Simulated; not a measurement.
# Cd_Mg (−1) in a 72-atom cell of MgF2 (P4_2/mnm), part 2 of 2

How does the lattice of MgF2 (P4_2/mnm) respond to Cd_Mg at charge −1, and which states lie at the filling edge? The model is a cell of 72 host atoms with 1 Mg taken out and 1 Cd put in.

Plane-wave PAW DFT, PBEsol; relaxation and single points of a defect supercell at fixed charge in a uniform background.

So far: The starting structure; Relaxation, PBEsol.

## Step 2: Relaxation, PBEsol (continued)

Level of this step: plane-wave PAW DFT, PBEsol; relaxation of all atoms of a defect supercell at fixed charge in a uniform background; PAW set soft_1.

Relaxation path:

| step | energy less that of the first step (eV) | largest force component (eV/Å) |
| --- | --- | --- |
| 1 | 0.0000 | 3.6435 |
| 2 | -2.0490 | 1.5498 |
| 3 | -3.1159 | 0.5007 |
| 4 | -3.2523 | 0.3126 |
| 5 | -3.3159 | 0.2003 |
| 6 | -3.3023 | 0.1761 |
| 7 | -3.3386 | 0.0523 |
| 8 | -3.3428 | 0.0066 |

Relaxation step 6 was tried and not accepted.

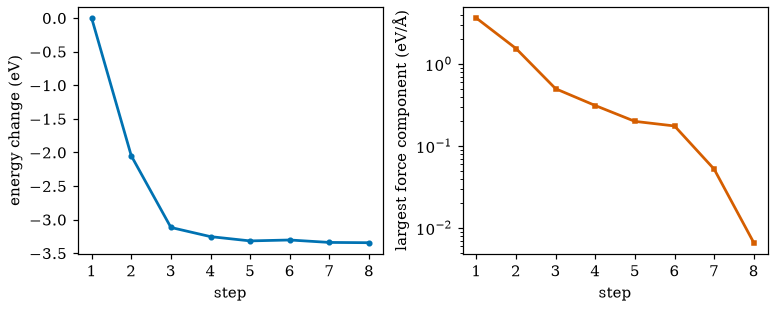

Energy and largest force along the relaxation.

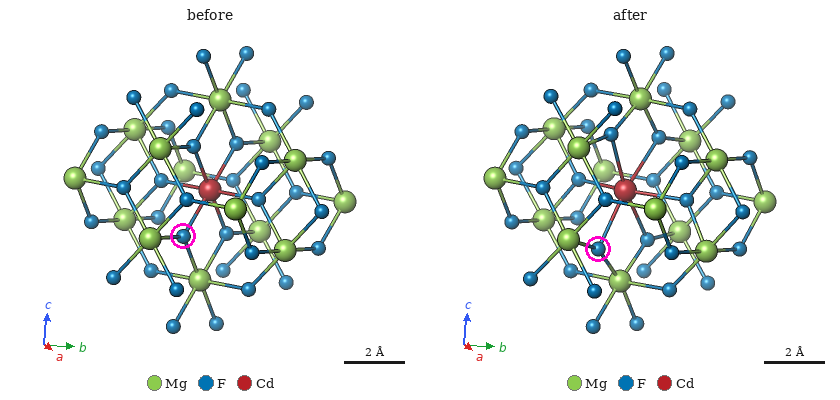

Before and after: the atoms that start within 5 Å of the centre. F48, which moves most, is ringed if it is among them.

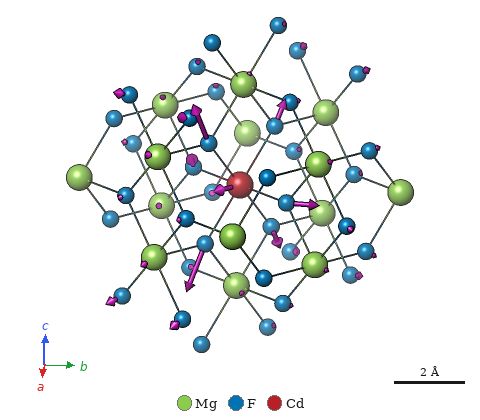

Displacements in the relaxation from the typed sites near the centre, exaggerated, the mean shift taken out; the longest in the cell stands for 0.47 Å.

The atoms that moved most (Å, from the sites as typed, ahead of the random displacement, the mean shift of all atoms taken out):

| atom | dx | dy | dz | length |
| --- | --- | --- | --- | --- |
| F48 | 0.147 | -0.150 | -0.420 | 0.469 |
| F54 | 0.148 | -0.150 | 0.419 | 0.469 |
| F71 | 0.031 | 0.277 | 0.001 | 0.279 |
| F15 | -0.276 | -0.031 | 0.000 | 0.278 |
| Cd68 | 0.190 | -0.190 | 0.000 | 0.269 |
| F28 | -0.076 | 0.077 | -0.211 | 0.237 |
| F34 | -0.077 | 0.077 | 0.210 | 0.237 |
| F47 | 0.084 | -0.112 | -0.041 | 0.146 |

The largest force component ends at 0.0066 eV/Å, within the tolerance of 0.02 eV/Å. The energy fell by 3.34 eV, counted from the randomly displaced start.

Neighbours of Cd68 at the end:

| atom | distance (Å) |
| --- | --- |
| F71 | 2.253 |
| F15 | 2.253 |
| F48 | 2.307 |
| F54 | 2.307 |
| F28 | 2.411 |
| F34 | 2.411 |
| Mg62 | 3.113 |
| Mg56 | 3.114 |

## Step 3: Levels and charges at this geometry

The relaxed structure is kept and the sampling changed to a 2×2×2 shifted mesh. This run also reports how far each state near the gap is spread, and the spin density at the nuclei.

The sampling is now a 2×2×2 shifted mesh.

The input, qm1_M1.point/input.yaml:

```yaml
crystal:
  checkpoint: "../qm1_M1.relax.run"
  host: checkpoint
total_charge: -1
basis:
  ecutwfc: 420
  xc_grid: 2
hamiltonian:
  xc: pbesol
  pseudopotentials: { kind: paw, paw: { folder: soft_1 }, xc_functional: pbe }
kpoints:
  mp_grid: { grid: [2, 2, 2], shift: [0.5, 0.5, 0.5] }
magnetization:
  spin_polarized: true
  initial_magnetization: 1
  spin_locking: { lock_magnetization: hard }
scf:
  occupations: { method: fermi_dirac, width: 0.01 }
  max_iter: 80
output:
  forces: true
  eigenvalues: true
  charged_corrections:
    epsilon: [2.03, 2.03, 2.06]
    static_epsilon: [5.73, 5.73, 4.84]
    defect_position: [0.5, 0.5, 0.666667]
  eigenstates: { localisation: true }
  populations: true
  efg: {}
  band_densities: [{ bands: [v1, v1] }, { bands: [c1, c1] }]
  write_density: true
  write_potential: true
  volumetric_format: npy
  elf: true
checkpoint:
  read: "../qm1_M1.relax.run"
  write: "../qm1_M1.point.run"
  compress: false
  write_wavefunctions: false
  write_every: 100000
```

Command:

```console
> dft run input.yaml --threads 4 --pin off --max-ram 7536MiB --backend cpu --events-out ev --progress --plain --runs-dir out
```

Numbers of over 12 decimals in the logs are rounded to 6 here.

The log of the run:

```text
[...]
crystal.checkpoint: the structure is that of <dir>, a `relax` run, at its step 8: its result, under pbesol at a charge of -1 e; 72 atoms read, 0 with a starting moment; crystal.structure_sha256 for this input is
Cd: output.efg is read without spin–orbit coupling, which moves field gradients at and beside such atoms by some per cent and up to a factor of two; PAW files take it under magnetization.noncollinear and magnetization.spin_orbit
[...]
Crystal: 72 atoms, lattice volume = 791.292 Å³
Basis set: ecut = 420 eV, 15483 PW (Γ), exchange–correlation on 128×128×128 points (8 copies of the dense FFT grid, shifted against one another)
Bands: 366, of which v1, the nominal top of the filled ones, is band 294 counted from 1 (293 counted from 0)
Symmetry: 1 space group operations
[...]
k-points: 4 of 8 (time reversal used)
[...]
Stability of the state it starts from, as read at its close in the collinear treatment: not read negative (Ritz values of 1 − χ₀K, real part plus size of imaginary part, from 0.99 to 1.3, by its mixing steps under no symmetry); [...]
Starting moments: Σ|m| = 1 μB on 72 of 72 sites; this step starts from the density that it was given
[...]
iter 1 solved again at ethr=3.96e-8 eV; its pass at ethr=3.10e-3 eV (dr2=2.32e-4 eV) is discarded
[...]
SCF iter   5: F=-90689.275709 eV  HF=-90689.275709 eV  |F-HF|=1.03e-9  |Δ(HF+E_count)|=   1.21e-8  Δρ=3.89e-7 (↑3.55e-7 ↓3.89e-7)  dr2=3.34e-9  dr2_m=1.23e-10  M=1.000 μB ∫|m|=1.026 μB  ethr=7.00e-12  ⟨swp⟩=7.1  Hψ=14804  notcnv=0
SCF 1 converged in 5 iterations: F = -90689.275709 eV  dr2 = 3.34e-9
[...]
SCF converged after 5 iterations
Magnetization: 1.0000 μB (294.0000 up, 293.0000 down)
Absolute magnetization: 1.0345 μB (∫|ρ↑−ρ↓|, with the PAW one-centre terms)
[...]
Per-site moments (μB) at R_I (Å): [(0.000334814, 0.813328), (0.000130645, 0.815538), (0.00156123, 0.813401), [... 69 left out ...]
Free energy (F): -90689.275709 eV
[...]
Internal energy: -90689.275709 eV  (E = F + TS)
E sigma→0 (E₀):  -90689.275709 eV
Fermi energy:    8.791351 (↑ 9.401452, ↓ 5.917023) eV
[...]
--- Forces (eV/Å), atoms counted from 1 ---
  atom   1  Mg     0.00142157     0.00185199     0.00013178
  atom   2  Mg     0.00023351    -0.00053681    -0.00064465
  [... 12 atoms left out ...]
  atom  15  F      0.00832564     0.00373866     0.00160841
  [... 12 atoms left out ...]
  atom  28  F      0.00240472    -0.00264988    -0.00311969
  [... 5 atoms left out ...]
  atom  34  F      0.00288571    -0.00265374     0.00298908
  atom  35  F     -0.00094534     0.00109401    -0.00012049
  [... 12 atoms left out ...]
  atom  48  F      0.00344956    -0.00239470    -0.00363622
  [... 5 atoms left out ...]
  atom  54  F      0.00269462    -0.00274998     0.00353769
  [... 1 atom left out ...]
  atom  56  Mg     0.00183336    -0.00039342    -0.00494141
  [... 5 atoms left out ...]
  atom  62  Mg     0.00028563    -0.00215613     0.00484433
  [... 5 atoms left out ...]
  atom  68  Cd    -0.00131164     0.00193842     0.00072648
  [... 2 atoms left out ...]
  atom  71  F     -0.00300401    -0.00801302    -0.00212507
  [... 1 atom left out ...]
  max |Σ_I F_I| component: 3.64e-6 eV/Å
--- PAW observables at the nuclei: V_zz in 10²¹ V/m², potentials from the cell's mean, atoms counted from 1 ---
  [... 28 lines on atoms farther from the defect left out ...]
  atom  15  F  V_zz =    -4.248960   η = 0.1692   by run symmetry: allowed
            electrostatic potential = -736.293281 V   contact ρ = 3116.048307 e/Å³   contact ρ_s (e/Å³): all electrons +1.284597, valence +1.386873
  [... 24 lines on atoms farther from the defect left out ...]
  atom  28  F  V_zz =    +4.573965   η = 0.9965   by run symmetry: allowed
[...]
atom  34  F  V_zz =    +4.574012   η = 0.9963   by run symmetry: allowed
[...]
atom  35  F  V_zz =    -5.175243   η = 0.3509   by run symmetry: allowed
[...]
atom  48  F  V_zz =    +4.635685   η = 0.8844   by run symmetry: allowed
[...]
atom  54  F  V_zz =    +4.635314   η = 0.8844   by run symmetry: allowed
[...]
atom  56  Mg V_zz =    +0.853078   η = 0.7609   by run symmetry: allowed
[...]
atom  62  Mg V_zz =    +0.852750   η = 0.7611   by run symmetry: allowed
[...]
atom  68  Cd V_zz =    +4.031986   η = 0.6265   by run symmetry: allowed
[...]
atom  71  F  V_zz =    -4.247721   η = 0.1692   by run symmetry: allowed
[...]
F Makov-Payne    = n/a  (the rows are of the electrons' constant alone; dft place-levels tells what screens the charge)
[...]
--- Band table (eV; the first three rows and the last of 8) ---
[...]
[... further k-points left out ...]
--- Löwdin populations: 72 sites ---
  site symbol       q [e]    m [muB]
     0     Mg      8.3481     0.0017
     1     Mg      8.3468     0.0007
  [... 12 atoms left out ...]
    14      F      7.7712     0.0296
  [... 12 atoms left out ...]
    27      F      7.7781     0.0207
  [... 5 atoms left out ...]
    33      F      7.7781     0.0207
    34      F      7.7783     0.0014
  [... 12 atoms left out ...]
    47      F      7.7704     0.0343
  [... 5 atoms left out ...]
    53      F      7.7704     0.0343
  [... 1 atom left out ...]
    55     Mg      8.3641     0.0172
  [... 5 atoms left out ...]
    61     Mg      8.3641     0.0172
  [... 5 atoms left out ...]
    67     Cd     18.9888     0.5850
  [... 2 atoms left out ...]
    70      F      7.7711     0.0296
  [... 1 atom left out ...]
  spilling = 0.004344 (of n_electrons = 587.000000)
--- Band densities, each state counted as filled ---
  window                                       electrons  max residual (eV)  cut levels
  bands: [v1, v1]                    1.000000 + 1.000000             9.0e-5           0
  bands: [c1, c1]                    1.000000 + 1.000000             6.5e-5           0
```

Run time: 3.5 min. Hardware: 4 threads of Arm Neoverse V1, shared host; peak memory 5.4 GiB; 14 min of CPU time.

Under PBEsol at a 2×2×2 shifted mesh the largest force component on this structure is 0.01 eV/Å.

States next to the filling edge at the first k-point, on the run's own zero (eigenstates.tsv). The participation number counts the atoms that a state is spread over, of 72; bands count from 0.

| spin | band | energy (eV) | occupation | participation | largest share on | share |
| --- | --- | --- | --- | --- | --- | --- |
| down | 287 | 2.331 | 1.00 | 5.1 | F28 | 0.31 |
| down | 288 | 2.346 | 1.00 | 12.9 | F34 | 0.15 |
| down | 289 | 2.391 | 1.00 | 7.5 | F48 | 0.24 |
| down | 290 | 2.463 | 1.00 | 16.0 | F48 | 0.13 |
| down | 291 | 2.774 | 1.00 | 7.7 | Cd68 | 0.18 |
| down | 292 | 2.835 | 1.00 | 7.8 | Cd68 | 0.22 |
| down | 293 | 9.002 | 0.00 | 7.6 | Cd68 | 0.32 |
| down | 294 | 10.298 | 0.00 | 54.5 | Cd68 | 0.07 |
| down | 295 | 11.098 | 0.00 | 54.0 | F51 | 0.04 |
| down | 296 | 11.196 | 0.00 | 58.1 | F65 | 0.03 |
| down | 297 | 11.666 | 0.00 | 46.1 | F11 | 0.05 |
| up | 288 | 2.319 | 1.00 | 13.8 | F34 | 0.14 |
| up | 289 | 2.362 | 1.00 | 9.2 | F48 | 0.21 |
| up | 290 | 2.441 | 1.00 | 17.7 | F48 | 0.11 |
| up | 291 | 2.689 | 1.00 | 8.1 | Cd68 | 0.17 |
| up | 292 | 2.743 | 1.00 | 8.1 | Cd68 | 0.21 |
| up | 293 | 8.582 | 1.00 | 6.2 | Cd68 | 0.36 |
| up | 294 | 10.225 | 0.00 | 62.0 | Cd68 | 0.05 |
| up | 295 | 11.033 | 0.00 | 50.6 | Cd68 | 0.04 |
| up | 296 | 11.152 | 0.00 | 57.4 | F65 | 0.03 |
| up | 297 | 11.629 | 0.00 | 46.4 | F11 | 0.05 |
| up | 298 | 12.105 | 0.00 | 52.6 | Cd68 | 0.05 |

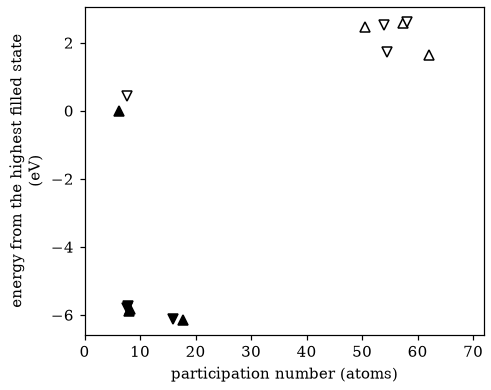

States next to the filling edge at the first k-point: energy against spread. Filled marks are occupied, open marks empty; triangles up and down are the spins.

Under PBEsol at the first k-point of a 2×2×2 shifted mesh, the highest filled state is spin up, spread over 6 of 72 atoms, and the lowest empty one, 0.42 eV above it, is spin down, spread over 8 of 72 atoms.

Löwdin populations of the atoms near the centre, and their excess over far atoms of the same element, which can also hold differences between inequivalent host sites (the log counts sites from 0):

| atom | distance from the centre (Å) | electrons | excess |
| --- | --- | --- | --- |
| Cd68 | 0.27 | 18.989 | - |
| F15 | 2.21 | 7.771 | -0.008 |
| F71 | 2.22 | 7.771 | -0.008 |
| F34 | 2.23 | 7.778 | -0.001 |
| F28 | 2.24 | 7.778 | -0.001 |
| F54 | 2.46 | 7.770 | -0.008 |
| F48 | 2.47 | 7.770 | -0.008 |
| Mg56 | 3.09 | 8.364 | 0.016 |

The largest moments in the atoms' spheres: Cd68 0.12, F48 0.04, F54 0.04, F71 0.03, F15 0.03, F28 0.02 μB.

Isotropic hyperfine couplings from the contact spin densities (Fermi contact term with core polarisation, no dipolar part), the largest:

| atom | isotope | distance from the centre (Å) | contact spin density (e/Å³) | A (MHz) |
| --- | --- | --- | --- | --- |
| Cd68 | 111Cd | 0.27 | 70.0 | -9882.9 |
| F48 | 19F | 2.47 | 1.38 | 861.8 |
| F54 | 19F | 2.46 | 1.38 | 861.6 |
| F71 | 19F | 2.22 | 1.29 | 803.1 |
| F15 | 19F | 2.21 | 1.28 | 800.9 |
| F28 | 19F | 2.24 | 0.797 | 497.1 |
| F34 | 19F | 2.23 | 0.797 | 496.8 |
| F51 | 19F | 3.57 | 0.340 | 211.8 |
| F53 | 19F | 3.57 | 0.338 | 211.0 |
| F65 | 19F | 3.68 | 0.122 | 76.3 |

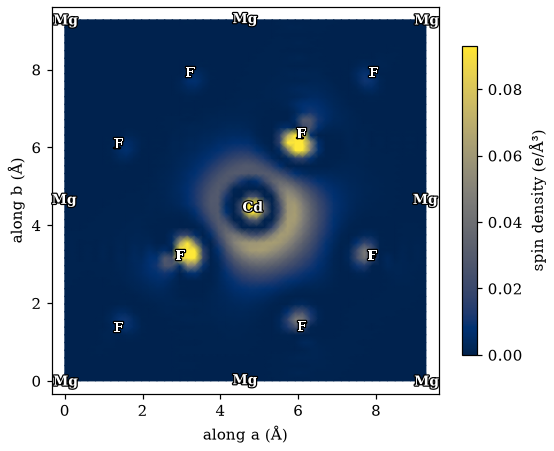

Spin density in the ab plane at fractional z = 0.667, through the centre, with atoms of Mg and F and Cd within 0.45 Å of it.

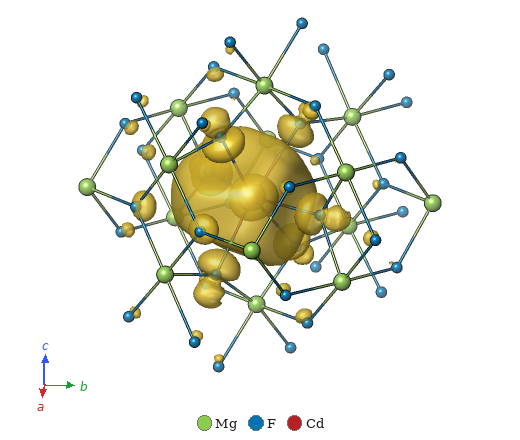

Surface of spin density = 0.007 e/Å³, which holds about 70 % of the integral of its size. Atoms within 5.5 Å of the centre are drawn.

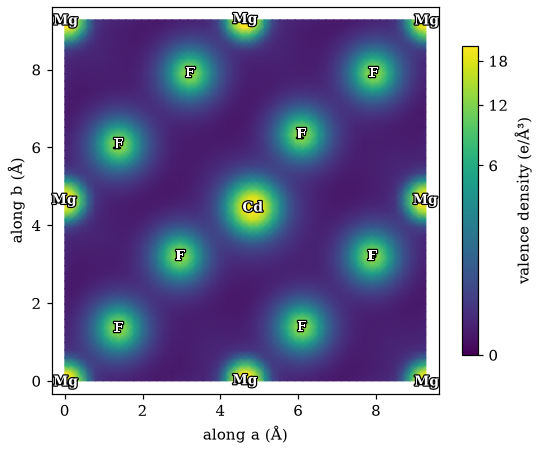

Valence density in the ab plane at fractional z = 0.667, through the centre, with atoms of Mg and F and Cd within 0.45 Å of it. It is the smooth field of the valence electrons, not physical close to the nuclei. The colour scale is stretched toward low values.

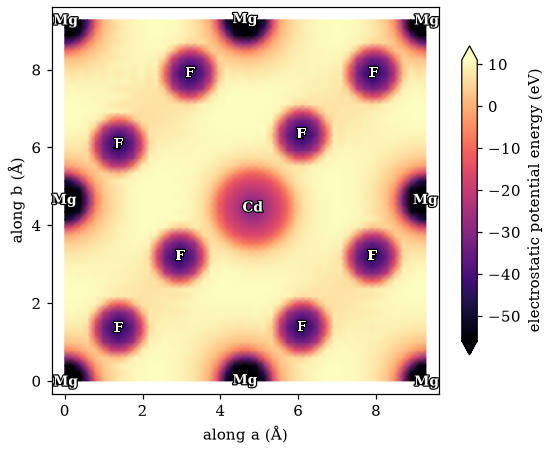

Electrostatic potential energy in the ab plane at fractional z = 0.667, through the centre, with atoms of Mg and F and Cd within 0.45 Å of it. With pseudopotentials it is smooth inside the atoms' cores, unlike the true potential.

From the caveats of place-levels on the PBEsol run of this state at a 2×2×2 shifted mesh, each cut to its opening words:

- charge −1 (1 μB): its alignment with the host at atomic sites is doubtful: the mean over the far sites moves by +0.0524 eV from their farther parts to their nearer, more than [...]
- charge −1 (1 μB): its displacements don't fall off away from the defect: farther atoms stand 0.02 Å off the host's places
- charge −1 (1 μB): flagged: stability check not made

## Step 4: Outcome

| Quantity | Value |
| --- | --- |
| charge | −1 |
| total moment | 1.00 μB, locked in the input |
| energy gained in the first finished relaxation of this state as set up | 3.34 eV, from the randomly displaced start |
| largest displacement from the ideal sites | 0.47 Å |
| neighbours of Cd68 | F 2.25, F 2.25, F 2.31, F 2.31, F 2.41, F 2.41 Å |
| move of Cd68 off its site | 0.27 Å |
| highest filled state at the first k-point | spin up, spread over 6 of 72 atoms |
| lowest empty state at the first k-point | 0.42 eV above it, spin down, spread over 8 of 72 atoms |
| largest contact hyperfine coupling | -9883 MHz (111Cd, Cd68) |

At charge −1 the cell relaxes by 3.34 eV from its start (a figure that depends in part on that start) in its first finished relaxation; after the last one (PBEsol) atoms stand up to 0.47 Å from the ideal sites; at the first k-point the highest filled state is spread over 6 of 72 atoms and the lowest empty one lies 0.42 eV above it. place-levels (PBEsol) holds charge −1 at 1 μB, and puts (0/−1) at 6.94 eV above the valence top, with a gap of 6.89 eV. The energy fell by 3.343 eV from the randomly displaced start; against the sites as typed, F48 ends farthest off, by 0.47 Å, once the mean shift is taken out. Against a neutral run at the same places, place-levels reads the difference in charge as narrow (1.25 Å where it is widest against the cell, wide from 1.59 Å); the carrier so read can be that of either run. Keep in mind: PBEsol makes the gap too small and tends to spread out bound carriers; spin–orbit coupling, which can matter with heavy atoms, is left out.

[Logs are printed without paths, hosts, clocks, repeated set-up lines and the standing remarks that a program may print on its own settings, such as how far it seeks lower states.]

[Hosts, paths, dates, database ids (printed as entryN), source tags and the programs' standing remarks are cut or masked in the printed files.]

[A defect's name tells the site on which it was built; relaxed atoms can leave that site.]

[For some hosts the program warned that the k-mesh of the response run may be too coarse for force constants and the static dielectric constant; such warnings are not shown here.]
